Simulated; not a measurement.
Run report: C2H8BN, single-point calculation

The run: single-point calculation of C2H8BN. Method and program: RHF-MP2, frozen core/def2-QZVPP.

The geometry comes from this level: PBE0-D4/def2-TZVP.

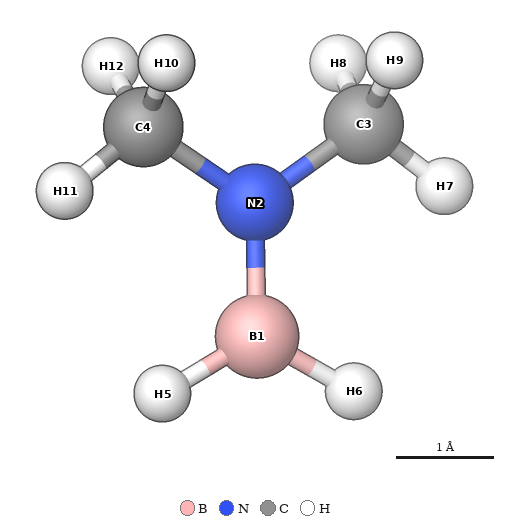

Figure 1. The structure as given in the input (ball-and-stick view, seen at a tilt; atoms are numbered from 1 in the order of the input).

**The input**
```yaml
crystal:
  periodic: [false, false, false]
  atoms:
    - {symbol: B, position_ang: [-0.758305, 0.055752, 1.452241]}
    - {symbol: N, position_ang: [-0.456422, 0.136147, 0.103216]}
    - {symbol: C, position_ang: [-0.655424, -0.954683, -0.823810]}
    - {symbol: C, position_ang: [0.091088, 1.319005, -0.521257]}
    - {symbol: H, position_ang: [-0.560287, 1.010010, 2.148348]}
    - {symbol: H, position_ang: [-1.208998, -0.965816, 1.885433]}
    - {symbol: H, position_ang: [-1.069201, -1.814331, -0.299869]}
    - {symbol: H, position_ang: [-1.343872, -0.664440, -1.625986]}
    - {symbol: H, position_ang: [0.291874, -1.247783, -1.291232]}
    - {symbol: H, position_ang: [1.064237, 1.104594, -0.978175]}
    - {symbol: H, position_ang: [0.217401, 2.104468, 0.221583]}
    - {symbol: H, position_ang: [-0.572524, 1.684810, -1.313403]}
basis:
  gaussian: {orbitals: "def2-QZVPP.json"}
correlation: {method: mp2}
```

Machine: 4 threads of Arm Neoverse V1, 23 GiB of memory available, shared host.

Run as:
```bash
dft run in.yaml --threads 4 --pin off --events-out ev --progress --plain --max-ram 9574MiB
```

**What the program printed**
```
Functional definition: HF
  name "HF"
  cite "Fock, Z. Phys. 61, 126 (1930) doi:10.1007/BF01340294"
  parent pbe
  exchange = exact_x
  correlation = 0
2772 factors; integrals over basis functions are off by at most 1.0e-3 eV
mean field evaluation 1: about -4339.9853 eV, gradient 3.5e1 eV
mean field evaluation 2: about -4339.9864 eV, gradient 3.5e1 eV
mean field evaluation 4: about -4343.2808 eV, gradient 5.2e0 eV
mean field evaluation 8: about -4343.3490 eV, gradient 1.0e-4 eV
mean field -4343.34901643 eV, -159.6151323260 hartree, gradient 1.7e-6 eV, S^2 0.000000; 0 other end points of the search recorded, 0 dependent functions left out
4 core orbitals not correlated: weight in the atoms' cores, before any rotation towards them, 1.000 or more for the frozen orbitals, at most 0.000 for the correlated occupied ones
reference -4343.34901643 eV, -159.6151323260 hartree; 12, 12 occupied and 452, 452 virtual orbitals, 2772 factors
second order -19.51569955 eV of doubles, -0.00000000 eV of singles
Total energy: -4362.86471598 eV, -160.3323210562 hartree
```

**Summary**

| quantity | value |
| --- | --- |
| outcome | converged |
| total energy | −4362.8647 eV |
| mean-field energy | −4343.3490 eV |
| SCF solution under orbital rotations | stable |
| wall time | 18 s (CPU time 67 s) |
| peak memory | 2.9 GiB |
